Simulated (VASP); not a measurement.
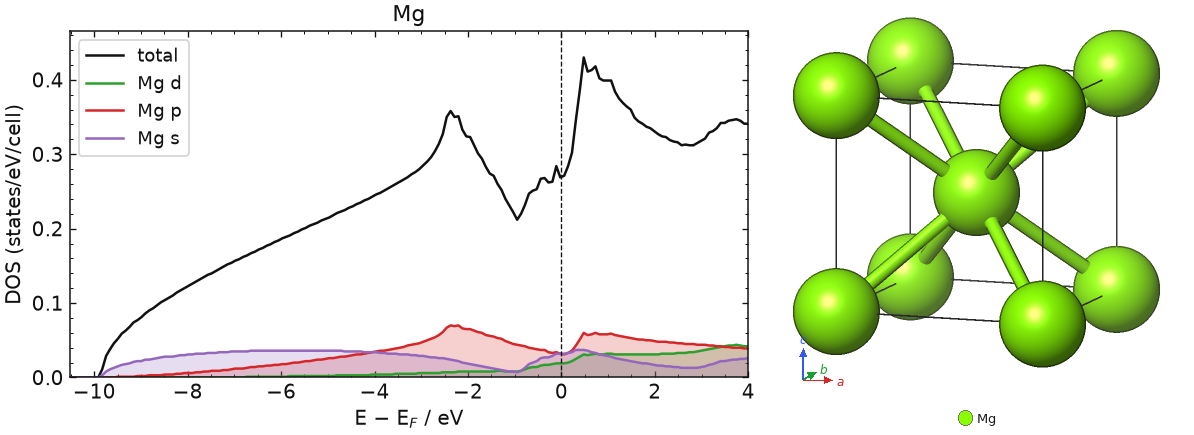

Density of states, beside the structure. Energies are counted from the Fermi level. The partial curves are projected inside the PAW spheres; the rest of the total lies in parts that aren't drawn and between the spheres.

Structure: bcc Mg, space group Im-3m (No. 229), 1 atom in the primitive cell; cubic a = 2.953 Å.

VASP 6.6.1; PBE, VASP PAW PBE potentials, release 64 (Mg), no spin polarisation, no spin-orbit coupling, 19×19×19 k mesh in the self-consistent step, 520 eV cutoff, Fermi-Dirac smearing of 0.03 eV.

Question: Metal or insulator, and how many states lie at the Fermi level?

Answer: It is a metal. The density of states at the Fermi level is about 0.28 per eV and cell (mean within 0.25 eV).

The density of states was taken on a 29×29×29 mesh with the tetrahedron method. The cell as given lies far from equilibrium. This isn't the form of Mg at room conditions, which is hcp.

The VASP run behind this took 45 s (wall time) on one MPI rank of Intel Xeon Platinum 8488C (Sapphire Rapids). The command was `mpirun -np 1 vasp_std > vasp.out`. The host was shared with other jobs, which can slow a run.
